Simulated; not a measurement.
# Atoms in CrAgS₂

CrAgS₂ (space group R3m, No. 160), with a = 3.415 Å and c = 19.947 Å. Cell and atoms were relaxed with PBEsol with D3(BJ) dispersion.

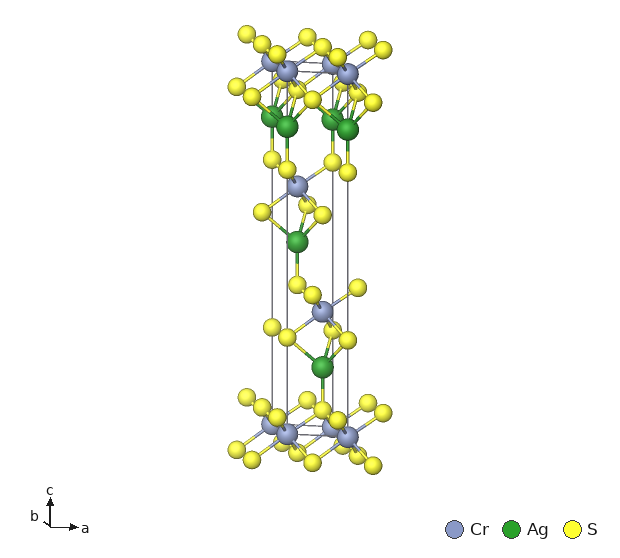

Thin lines mark the conventional cell. Atoms beyond the cell are drawn where they complete the neighbours of those inside.

**By how many S atoms is Cr surrounded, and in which shape?** Six S, at the corners of an octahedron, 2.33–2.38 Å away.

**How many S atoms surround each Ag, and how far away?** Four S, one at 2.36 Å and three at 2.62 Å.

The run (cell relaxation, PBEsol+D3(BJ), spin-polarised, CrAgS2, 8 atoms, k-mesh 6×6×6, cutoff 420 eV) took 75 s on 4 threads of Arm Neoverse V1, shared host.
